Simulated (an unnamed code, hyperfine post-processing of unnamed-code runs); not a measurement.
# Hyperfine shifts in LiMnF4 from spin-polarised DFT

Wanted: contact shifts and dipolar anisotropies of 7Li and 19F in paramagnetic LiMnF4 at 320 K.

Program: the unnamed code. Level of theory: DFT, PBEsol+U, plane-wave PAW, default files (PAW set soft_2), collinear spin, scalar-relativistic. Results are calculated unless marked as measured.

### Step 1. Set-up

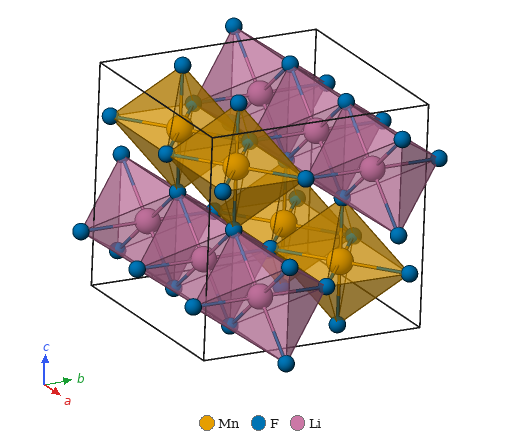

The starting structure, seen slightly off an axis (manganese orange, fluorine blue, lithium pink). This picture shows the conventional cell, with its axes. Some periodic images of atoms are drawn too.

The cell is a computed entry of the Materials Project; it need not be the form that is stable at ambient conditions. The atoms were relaxed beforehand at this level of theory at fixed cell, with all moments parallel.

### Step 2. All moments parallel

With all Mn moments parallel, the spin density at each nucleus is that of the fully magnetised paramagnet. A Hubbard U holds the open shell closer to the ion than the plain functional does, which changes how much spin reaches the ligands.

input.yaml reads:

```yaml
crystal:
  lattice:
    - [-3.17799, 3.325873, 3.209895]
    - [3.17799, -3.325873, 3.209895]
    - [3.17799, 3.325873, -3.209895]
  atoms:
    - { symbol: Mn, position: [0.0, 0.5, 0.0], spin: 4.0 }
    - { symbol: Mn, position: [0.0, 0.0, 0.5], spin: 4.0 }
    - { symbol: F, position: [0.1922141894, 0.7502412654, 0.441972924] }
    - { symbol: F, position: [0.8082683414, 0.7502412654, 0.058027076] }
    - { symbol: F, position: [0.71568774, 0.7153508457, 0.4996631057] }
    - { symbol: F, position: [0.28431226, 0.2846491543, 0.5003368943] }
    - { symbol: F, position: [0.71568774, 0.2160246343, 0.0003368943] }
    - { symbol: F, position: [0.28431226, 0.7839753657, 0.9996631057] }
    - { symbol: F, position: [0.8077858106, 0.2497587346, 0.558027076] }
    - { symbol: F, position: [0.1917316586, 0.2497587346, 0.941972924] }
    - { symbol: Li, position: [0.5009495142, 0.2509495142, 0.25] }
    - { symbol: Li, position: [0.4990504858, 0.7490504858, 0.75] }
magnetization:
  spin_polarized: true
kpoints:
  mp_grid: { grid: [5, 5, 5] }
scf:
  lower_state_search: "off"
  occupations: { method: fermi_dirac, width: 0.02 }
hamiltonian:
  xc: pbesol
  hubbard: [{ species: Mn, l: d, u_eff: 3.9 }]
output:
  efg:
    contact_densities: true
    quadrupole_moments_barn: { Mn: 0.33, Li: -0.0401 }
  forces: false
  write_density: true
  write_potential: true
  elf: true
  volumetric_format: npy
```

Run with:

```
dft run input.yaml --threads 4 --pin off --max-ram 8192MiB --backend cpu --events-out ev --progress --plain --runs-dir out
```

Numbers of over 12 decimals in the logs are rounded to 6 here.

Output:

```text
[a pick of lines, long numbers rounded; other set-up, energy and force rows are left out]
Functional definition: PBEsol
Crystal: 12 atoms, lattice volume = 135.709 Å³
Basis set: ecut = 420 eV, 2671 PW (Γ)
Symmetry: 8 space group operations
Magnetic group: BNS 74.554 (UNI 652), of the structure as read, at distance tolerance 5.1e-5 Å
k-points: 27 of 125
Functional: x = pbesol(κ = 0.804, μ = 0.123457), c = pbesol(β = 0.046)
SCF iter   1: F=—  HF=-14596.981624 eV  |F-HF|=—  |Δ(HF+E_count)|=         —  Δρ=4.55e-1 (↑1.93e-1 ↓4.55e-1)  dr2=5.91e2  dr2_m=2.37e1  M=3.710 μB ∫|m|=3.710 μB  β_m=0.30  ethr=3.10e-3  ⟨swp⟩=6.1  Hψ=12859  notcnv=0  defer=10
preconditioner: auto → Kerker (q_TF=auto, 2.557 Å⁻¹)  [metal: Δε(μ)=0.001 eV  Ē_g=15.097 eV  σ=0.020 eV  W_gap=0.01  n_scr=42 (ndim 8)  ℏωp=27.0 eV  f_vac=0.003  D(μ)=35.46/eV (n_scr^D=722)]
SCF iter   2: F=—  HF=-14556.108606 eV  |F-HF|=—  |Δ(HF+E_count)|=    4.09e1  Δρ=9.82e-2 (↑9.45e-2 ↓9.82e-2)  dr2=2.47e1  dr2_m=9.66e-1  M=8.000 μB ∫|m|=8.242 μB  β_m=0.30  ethr=3.10e-3  ⟨swp⟩=4.2  Hψ=10092  notcnv=0  defer=282
preconditioner: auto → Resta (q_TF=auto, 2.557 Å⁻¹)  ε∞=3.5  [insulator: Δε(μ)=0.119 eV  Ē_g=17.138 eV  σ=0.020 eV  W_gap=0.85  n_scr=42 (ndim 8)  ℏωp=27.0 eV  f_vac=0.000  D(μ)=0.28/eV (n_scr^D=0)  ε∞_Penn≈3.5]
SCF iter   3: F=—  HF=-14552.014917 eV  |F-HF|=—  |Δ(HF+E_count)|=    4.09e0  Δρ=5.92e-2 (↑4.72e-2 ↓5.92e-2)  dr2=6.79e0  dr2_m=6.04e-1  M=8.000 μB ∫|m|=8.306 μB  β_m=0.30  ethr=3.10e-3  ⟨swp⟩=3.7  Hψ=7383  notcnv=0  defer=357
SCF iter   4: F=—  HF=-14551.431230 eV  |F-HF|=—  |Δ(HF+E_count)|=   5.84e-1  Δρ=3.00e-2 (↑2.31e-2 ↓3.00e-2)  dr2=8.59e-1  dr2_m=4.36e-1  M=8.000 μB ∫|m|=8.369 μB  β_m=0.41  ethr=3.10e-3  ⟨swp⟩=3.0  Hψ=7084  notcnv=0  defer=398
SCF iter   5: F=—  HF=-14552.226138 eV  |F-HF|=—  |Δ(HF+E_count)|=   7.95e-1  Δρ=1.50e-2 (↑1.12e-2 ↓1.50e-2)  dr2=2.22e-1  dr2_m=1.20e-1  M=8.000 μB ∫|m|=8.358 μB  β_m=0.60  ethr=9.34e-4  ⟨swp⟩=3.0  Hψ=7034  notcnv=0  defer=410
SCF iter   6: F=—  HF=-14552.634449 eV  |F-HF|=—  |Δ(HF+E_count)|=   4.08e-1  Δρ=3.29e-3 (↑3.29e-3 ↓1.91e-3)  dr2=2.75e-2  dr2_m=1.83e-3  M=8.000 μB ∫|m|=8.320 μB  β_m=0.74  ethr=2.41e-4  ⟨swp⟩=3.0  Hψ=6274  notcnv=0  defer=410
SCF iter   7: F=—  HF=-14552.634333 eV  |F-HF|=—  |Δ(HF+E_count)|=   1.17e-4  Δρ=1.07e-3 (↑1.07e-3 ↓9.07e-4)  dr2=3.32e-3  dr2_m=1.50e-4  M=8.000 μB ∫|m|=8.311 μB  β_m=0.69  ethr=2.99e-5  ⟨swp⟩=2.9  Hψ=5404  notcnv=0  defer=413
SCF iter   8: F=—  HF=-14552.634536 eV  |F-HF|=—  |Δ(HF+E_count)|=   2.03e-4  Δρ=4.92e-4 (↑2.93e-4 ↓4.92e-4)  dr2=6.12e-4  dr2_m=6.80e-5  M=8.000 μB ∫|m|=8.307 μB  β_m=0.84  ethr=3.61e-6  ⟨swp⟩=2.0  Hψ=5343  notcnv=0  defer=419
SCF iter   9: F=—  HF=-14552.635103 eV  |F-HF|=—  |Δ(HF+E_count)|=   5.67e-4  Δρ=3.28e-4 (↑3.27e-4 ↓3.28e-4)  dr2=3.09e-4  dr2_m=1.17e-5  M=8.000 μB ∫|m|=8.304 μB  β_m=0.72  ethr=6.65e-7  ⟨swp⟩=2.0  Hψ=5292  notcnv=0  defer=419
SCF iter  10: F=—  HF=-14552.635086 eV  |F-HF|=—  |Δ(HF+E_count)|=   1.72e-5  Δρ=1.11e-4 (↑1.11e-4 ↓5.35e-5)  dr2=2.42e-5  dr2_m=1.49e-6  M=8.000 μB ∫|m|=8.302 μB  β_m=0.86  ethr=3.36e-7  ⟨swp⟩=2.0  Hψ=4794  notcnv=0  defer=419
SCF iter  11: F=—  HF=-14552.635077 eV  |F-HF|=—  |Δ(HF+E_count)|=   8.53e-6  Δρ=3.10e-5 (↑3.10e-5 ↓1.50e-5)  dr2=2.07e-6  dr2_m=1.30e-7  M=8.000 μB ∫|m|=8.302 μB  β_m=0.93  ethr=2.63e-8  ⟨swp⟩=2.1  Hψ=4522  notcnv=0  defer=419
iter 12 met the thresholds in force, and the SCF goes on: an eigenvalue changes by 0.12 meV, over its tolerance of 0.06 meV (output.eigenvalues, Limitations)
SCF iter  12: F=-14552.635078 eV  HF=-14552.635078 eV  |F-HF|=2.63e-8  |Δ(HF+E_count)|=   2.66e-7  Δρ=2.38e-6 (↑2.38e-6 ↓2.04e-6)  dr2=2.82e-8  dr2_m=1.15e-9  M=8.000 μB ∫|m|=8.302 μB  β_m=0.96  ethr=1.09e-10  ⟨swp⟩=10.1  Hψ=14822  notcnv=0
iter 13 met the thresholds in force, and the SCF goes on: an eigenvalue changes by 0.11 meV, over its tolerance of 0.06 meV (output.eigenvalues, Limitations)
SCF iter  13: F=-14552.635078 eV  HF=-14552.635078 eV  |F-HF|=1.40e-9  |Δ(HF+E_count)|=   3.09e-8  Δρ=9.95e-7 (↑8.31e-7 ↓9.95e-7)  dr2=3.99e-9  dr2_m=8.09e-11  M=8.000 μB ∫|m|=8.302 μB  β_m=1.00  ethr=3.06e-11  ⟨swp⟩=1.1  Hψ=7947  notcnv=0
SCF iter  14: F=-14552.635078 eV  HF=-14552.635078 eV  |F-HF|=3.10e-8  |Δ(HF+E_count)|=   8.13e-9  Δρ=3.06e-6 (↑3.06e-6 ↓2.14e-6)  dr2=3.21e-8  dr2_m=4.87e-10  M=8.000 μB ∫|m|=8.302 μB  ethr=4.34e-12  ⟨swp⟩=1.0  Hψ=8977  notcnv=0
SCF 1 converged in 14 iterations: F = -14552.635078 eV  dr2 = 3.21e-8
SCF converged after 14 iterations
an eigenvalue changed by more than its tolerance at an iteration that met the thresholds in force, so the SCF went on 2 times, its first undamped step at iteration 13: the last check found none over its tolerance
Magnetization: 8.0000 μB (50.0000 up, 42.0000 down)
Absolute magnetization: 8.3177 μB (∫|ρ↑−ρ↓|, with the PAW one-centre terms)
Per-site moments (μB) at R_I (Å): [(3.257407, 0.752906), (3.257407, 0.752906), (0.043187, 0.840885), (0.043187, 0.840885), (-0.00575305, 0.752906), (-0.00575305, 0.752906), (-0.00575305, 0.752906), (-0.00575305, 0.752906), (0.043187, 0.840885), (0.043187, 0.840885), (0.000995159, 0.845185), (0.000995159, 0.845185)]
Free energy (F): -14552.635078 eV
Fermi energy:    3.887868 eV
--- PAW observables at the nuclei: V_zz in 10²¹ V/m², potentials from the cell's mean, atoms counted from 1 ---
  atom   1  Mn V_zz =    +4.526073   η = 0.0853   by run symmetry: allowed   C_q = +36.1152 MHz
            electrostatic potential = -3021.505869 V   contact ρ = 87586.124089 e/Å³   contact ρ_s (e/Å³): all electrons -3.757390, valence +4.841078
  atom   2  Mn V_zz =    +4.526073   η = 0.0853   by run symmetry: allowed   C_q = +36.1152 MHz
            electrostatic potential = -3021.505869 V   contact ρ = 87586.124089 e/Å³   contact ρ_s (e/Å³): all electrons -3.757390, valence +4.841078
  atom   3  F  V_zz =    -8.569823   η = 0.4152   by run symmetry: allowed
            electrostatic potential = -734.967962 V   contact ρ = 3109.491958 e/Å³   contact ρ_s (e/Å³): all electrons +0.636101, valence +0.752105
  atom   4  F  V_zz =    -8.569823   η = 0.4152   by run symmetry: allowed
            electrostatic potential = -734.967962 V   contact ρ = 3109.491958 e/Å³   contact ρ_s (e/Å³): all electrons +0.636101, valence +0.752105
  atom   5  F  V_zz =   +12.430550   η = 0.2139   by run symmetry: allowed
            electrostatic potential = -734.932393 V   contact ρ = 3109.343071 e/Å³   contact ρ_s (e/Å³): all electrons +0.000421, valence -0.009140
  atom   6  F  V_zz =   +12.430550   η = 0.2139   by run symmetry: allowed
            electrostatic potential = -734.932393 V   contact ρ = 3109.343071 e/Å³   contact ρ_s (e/Å³): all electrons +0.000421, valence -0.009140
  atom   7  F  V_zz =   +12.430550   η = 0.2139   by run symmetry: allowed
            electrostatic potential = -734.932393 V   contact ρ = 3109.343071 e/Å³   contact ρ_s (e/Å³): all electrons +0.000421, valence -0.009140
  atom   8  F  V_zz =   +12.430550   η = 0.2139   by run symmetry: allowed
            electrostatic potential = -734.932393 V   contact ρ = 3109.343071 e/Å³   contact ρ_s (e/Å³): all electrons +0.000421, valence -0.009140
  atom   9  F  V_zz =    -8.569823   η = 0.4152   by run symmetry: allowed
            electrostatic potential = -734.967962 V   contact ρ = 3109.491958 e/Å³   contact ρ_s (e/Å³): all electrons +0.636101, valence +0.752105
  atom  10  F  V_zz =    -8.569823   η = 0.4152   by run symmetry: allowed
            electrostatic potential = -734.967962 V   contact ρ = 3109.491958 e/Å³   contact ρ_s (e/Å³): all electrons +0.636101, valence +0.752105
  atom  11  Li V_zz =    -0.047759   η = 0.2841   by run symmetry: allowed   C_q = +0.0463 MHz
            electrostatic potential = -166.866200 V   contact ρ = 92.821580 e/Å³   contact ρ_s (e/Å³): all electrons +0.006143, valence +0.006095
  atom  12  Li V_zz =    -0.047759   η = 0.2841   by run symmetry: allowed   C_q = +0.0463 MHz
            electrostatic potential = -166.866200 V   contact ρ = 92.821580 e/Å³   contact ρ_s (e/Å³): all electrons +0.006143, valence +0.006095
--- Band table (eV; the first three rows and the last of 54) ---
  k-point 0 ↑: bands = ["-77.9719", "-77.9700", "-47.0410", "-47.0391", "-46.7027", "-46.6703", "-46.6197", "-46.6145", "-38.8061", "-38.7998", "-18.9387", "-18.4136", "-18.3250", "-18.3197", "-18.1514", "-18.1486", "-18.1287", "-18.1116", "-2.9932", "-2.8957", "-2.7009", "-2.5483", "-2.5384", "-2.0330", "-1.7924", "-1.6169", "-1.5790", "-1.4831", "-1.3786", "-1.3559", "-0.4817", "-0.4249", "-0.1017", "-0.0810", "0.1 [...]
  k-point 1 ↑: bands = ["-77.9717", "-77.9702", "-47.0408", "-47.0392", "-46.6997", "-46.6735", "-46.6192", "-46.6150", "-38.8055", "-38.8004", "-18.8880", "-18.4583", "-18.3219", "-18.2958", "-18.2068", "-18.1486", "-18.1163", "-18.1086", "-2.8729", "-2.7954", "-2.6376", "-2.4741", "-2.4480", "-2.0829", "-1.9169", "-1.7622", "-1.7051", "-1.6492", "-1.5642", "-0.7277", "-0.6045", "-0.3868", "-0.0625", "0.0376", "0.10 [...]
  k-point 2 ↑: bands = ["-77.9712", "-77.9706", "-47.0403", "-47.0397", "-46.6916", "-46.6816", "-46.6179", "-46.6163", "-38.8039", "-38.8020", "-18.7549", "-18.5905", "-18.3045", "-18.2699", "-18.2241", "-18.1429", "-18.1402", "-18.1278", "-2.6211", "-2.5587", "-2.4862", "-2.3746", "-2.2592", "-2.1118", "-2.0587", "-2.0410", "-1.9617", "-1.8518", "-1.4685", "-1.0309", "-0.2444", "-0.1862", "0.0016", "0.0379", "0.180 [...]
  k-point 26 ↓: bands = ["-73.6930", "-73.6910", "-43.3842", "-43.3820", "-42.3275", "-42.2924", "-42.0780", "-42.0714", "-38.8033", "-38.7986", "-18.5630", "-18.5063", "-18.2693", "-18.2143", "-18.1805", "-18.0881", "-18.0666", "-18.0376", "-1.9009", "-1.8624", "-1.2979", "-1.2196", "-0.7014", "-0.7003", "-0.5340", "-0.4514", "-0.4135", "-0.0196", "0.0127", "0.0142", "0.0168", "0.1581", "0.2094", "0.2220", "0.4513", [...]
Occupation matrices written to <dir>
```

Elapsed: 12 s, on 4 threads of Arm Neoverse V2, shared host; peak memory 0.82 GiB.

The cell holds 8.00 μB on 2 Mn, so S = 2.00. The contact field is B = (2μ₀/3) μB ρ_s, 7.769 T for 1 e/Å³, and A_iso = γB/(2πS) sums over all ions. The valence part leaves out the polarisation of the shells that the files keep in the core (H has none; for Li and Na most or all inner electrons count as valence):

```csv
site,atom,atoms in cell,links to Mn,field (T),valence part (T),A_iso (MHz)
Li,11,2,8 Mn through links of 129 to 131° (8),0.0477,0.0474,0.395
F(1),3,4,bonded to 2 Mn at 2.04 Å,4.94,5.84,99.0
F(2),5,4,bonded to 1 Mn at 1.83 Å,0.00327,-0.0710,0.0655
```

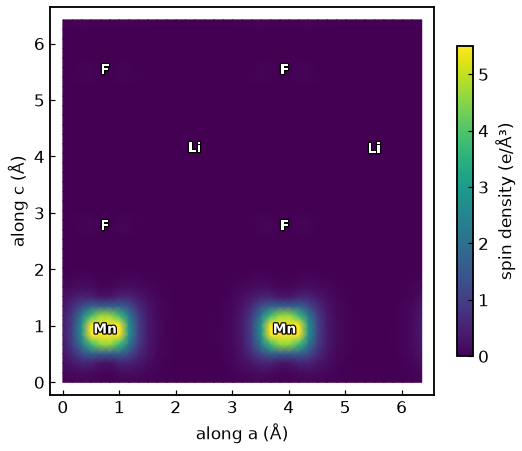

Spin density in the ac plane of the conventional cell at fractional y = 0.250, with atoms of Mn and F and Li within 0.2 Å of it. The map starts off the cell's origin, so that atoms lie inside it.

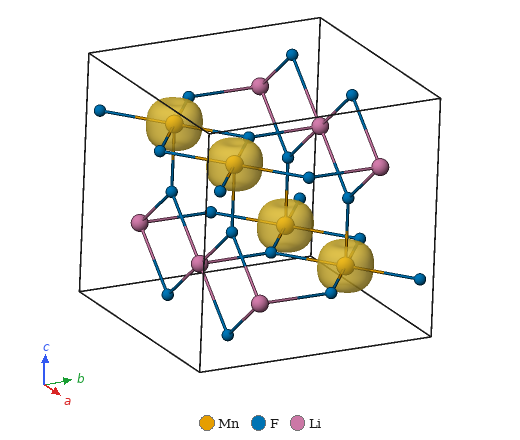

Surface of spin density = 0.58 e/Å³, which holds about 70 % of the integral of its size.

### Step 3. Reversing single moments

Above the ordering point the moments are not free: their couplings set the Weiss constant, which scales every shift. Reversing one ion measures these couplings, and shows at once how much of each shift that ion sends.

input.yaml, as its differences from that of step 2:

```diff
@@ -6,4 +6,4 @@
   atoms:
-    - { symbol: Mn, position: [0.0, 0.5, 0.0], spin: 4.0 }
-    - { symbol: Mn, position: [0.0, 0.0, 0.5], spin: 4.0 }
+    - { symbol: Mn, position: [0.0, 0.5, 0.0], spin: -3.3 }
+    - { symbol: Mn, position: [0.0, 0.0, 0.5], spin: 3.3 }
     - { symbol: F, position: [0.1922141894, 0.7502412654, 0.441972924] }
@@ -33,5 +33 @@
   forces: false
-  write_density: true
-  write_potential: true
-  elf: true
-  volumetric_format: npy
```

Output:

```text
[a pick of lines, long numbers rounded; other set-up, energy and force rows are left out]
[...]
atom   1  Mn V_zz =    +4.703930   η = 0.0613   by run symmetry: allowed   C_q = +37.5344 MHz
[...]
atom   2  Mn V_zz =    +4.703026   η = 0.0613   by run symmetry: allowed   C_q = +37.5272 MHz
[...]
atom   3  F  V_zz =    -8.496266   η = 0.4871   by run symmetry: allowed
[...]
atom   4  F  V_zz =    -8.496266   η = 0.4871   by run symmetry: allowed
[...]
atom   5  F  V_zz =   +12.451003   η = 0.2128   by run symmetry: allowed
[...]
atom   6  F  V_zz =   +12.451003   η = 0.2128   by run symmetry: allowed
[...]
atom   7  F  V_zz =   +12.450493   η = 0.2128   by run symmetry: allowed
[...]
atom   8  F  V_zz =   +12.450493   η = 0.2128   by run symmetry: allowed
[...]
atom   9  F  V_zz =    -8.496266   η = 0.4871   by run symmetry: allowed
[...]
atom  10  F  V_zz =    -8.496266   η = 0.4871   by run symmetry: allowed
[...]
atom  11  Li V_zz =    -0.049757   η = 0.2787   by run symmetry: allowed   C_q = +0.0482 MHz
[...]
atom  12  Li V_zz =    -0.049757   η = 0.2787   by run symmetry: allowed   C_q = +0.0482 MHz
[...]
Occupation matrices written to <dir>
```

It took 12 s on 4 threads; peak memory 0.91 GiB.

The parallel state has -14552.6351 eV at zero smearing. Each flip reverses one ion with all its periodic images. It gives an energy and, by half the change of the contact field, the share of that set of ions in each shift at 320 K (ppm; atoms of one site can get unlike shares):

```csv
atom reversed,energy (eV),change (meV),Li,F(1),F(2)
Mn1,-14552.6045,30.6,100,10400,6.5 / 7.1
```

In mean-field theory Θ = ΔE (S + 1) / (6 S k_B): Θ = 89 K. Couplings between an ion and its own images are missing, but in this cell they lie beyond the nearest magnetic neighbours. Θ = 0 is used for the shifts.

### Step 4. The ladder of functionals

Spin transfer to the ligands hangs on how far the functional delocalises the open shell, so other levels show how much the fields depend on it.

Contact fields (T) with all moments parallel; times on 4 threads of Arm Neoverse V2, shared host. HSE06 ran on a 4×4×4 mesh, against 5×5×5 for the first row. Each level takes the cutoff that its files ask for.

```csv
level,moment (μB),time,Li,F(1),F(2)
PBEsol +U Mn 3.9 eV,8.00,12 s,0.0477,4.94,0.00327
r2SCAN,8.00,21 s,0.0548,6.45,0.720
PBEsol +U Mn 5 eV,8.00,9.9 s,0.0400,4.72,-0.0805
HSE06,8.00,67 s,0.0435,5.40,0.327
```

### Step 5. From fields to shifts

The shift is δ = B · g μB (S + 1) / (3 k_B (T − Θ)) with g = 2; at 320 K and Θ = 0 K one tesla gives 4198 ppm. The anisotropy is a sum over point dipoles on the Mn ions, scaled alike; on atoms bound to Mn, spin in their own p shell adds an anisotropy that this leaves out.

```csv
site,nucleus,δ_iso (ppm),with the calculated Θ,reduced anisotropy (ppm),asymmetry
Li,7Li,200,277,-729,0.35
F(1),19F,20700,28700,-3280,0.70
F(2),19F,14,19,4680,0.05
```

The reduced anisotropy is δ_zz − δ_iso, with zz the principal value farthest from δ_iso. The Weiss constant adds its own doubt: exchange couplings from semilocal functionals with a U can miss even their sign, and a Θ lower by 100 K would lower every shift by 24 %.

7Li MAS at 7.05 T (116.7 MHz), 20 kHz, 320 K; contact and dipolar shift alone, no orbital or quadrupolar part; lines under 1.5 % of the strongest are left out. NMR lines, with heights relative to the strongest:

```csv
position (ppm),label,intensity
-656.8,Li -5,3.4
-485.3,Li -4,12
-313.9,Li -3,27
-142.5,Li -2,49
28.9,Li -1,25
200.4,Li centre,51
371.8,Li +1,100
543.2,Li +2,58
714.7,Li +3,14
886.1,Li +4,3.1
```

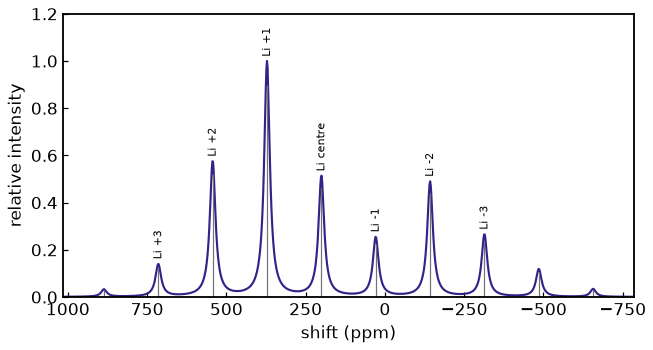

The NMR spectrum, broadened with Lorentzians of width 21 ppm; bars mark the lines.

### Step 6. What came out

- spin of Mn: 2.00
- Weiss constant, mean field (rough, not used): 89 K
- 7Li contact shift at 320 K, Θ = 0 K: 200 ppm
- 19F contact shift at 320 K, Θ = 0 K: 20700, 14 ppm

At 320 K the Mn moments shift 7Li on Li by 200 ppm, 19F on F(1) by 20700 ppm and 19F on F(2) by 14 ppm, scaled with a pure Curie law. No measured Weiss constant is at hand, and the one from single flips is too rough to scale with, so the shifts are given for a pure Curie law; each 30 K of Θ would move them by about 9 %. The calculated Θ of 89 K would multiply them by 1.38. Over the levels shown that keep the moment, the field at Li runs from 0.0400 T (PBEsol +U Mn 5 eV) to 0.0548 T (r2SCAN); among the sites in the table it changes sign at F(2). On F(2) the levels differ even in sign, so neither size nor sign of that shift is settled. 2 further runs of this session (trial settings, or flips that did not finish) are not shown. All this holds only well above the ordering temperature and the strongest exchange, neither of which is computed. The orbital (chemical) shift and the pseudocontact shift from g anisotropy are not included. For anions bound to the magnetic ion the point-dipole anisotropy lacks the spin in their own p orbitals, and their lines are broad and relax fast. On F(2) total and valence fields differ by over a quarter of the total (by up to 23 times the total); that core part hangs on the functional and on the program's treatment of the cores, and where it exceeds the total neither size nor sign of the shift is settled. The dipole sum is for a spherical crystallite; bulk susceptibility, which broadens real lines, and quadrupolar couplings are left out.

[Logs are printed without paths, hosts, clocks, repeated set-up lines and the standing remarks that a program may print on its own settings, such as how far it seeks lower states.]

[Hosts, paths, dates, database ids (printed as entryN), source tags and the programs' standing remarks are cut or masked in the printed files.]
